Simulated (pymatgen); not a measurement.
# What a change of the lattice constants does to the lines of Ti₂AlC

Ti₂AlC in the hexagonal space group P6₃/mmc; a = 3.057 Å and c = 13.686 Å (computed by DFT). Kinematic patterns for X-rays of 0.1173 Å, computed for this cell and for copies with all axes scaled by −2.0 % and +1.0 %.

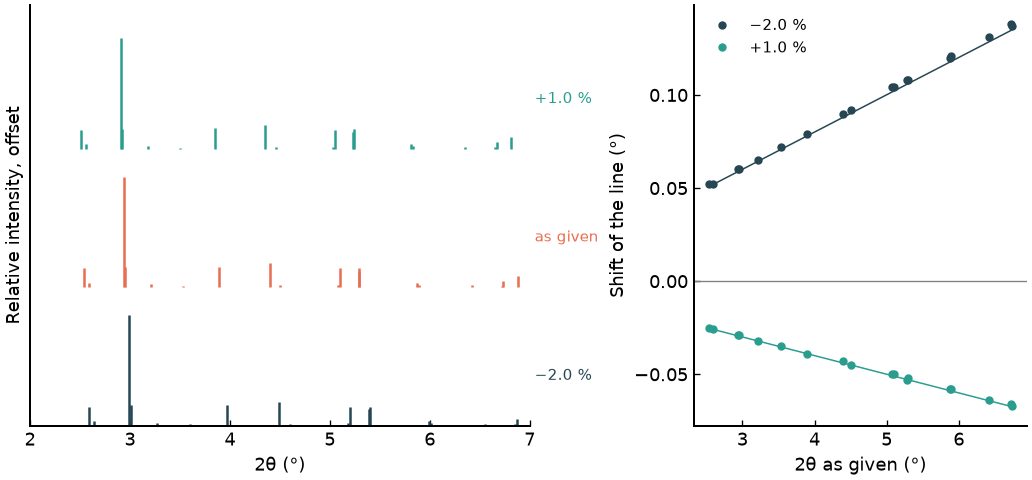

When every axis shrinks by 2.0 %, (100) at 2.54° moves by 0.05° and (209) at 6.74° by 0.14°. Differentiating Bragg's law gives Δ(2θ) = −2 tan θ · Δd/d (the curves on the right), so the same strain shifts lines at high angles most. That's why lattice constants are best taken from them.

Wall times of the underlying runs (pymatgen, X-ray powder pattern, Ti2AlC): 3 runs, 1.2 s each, on 1 thread of Arm Neoverse V2, shared host.
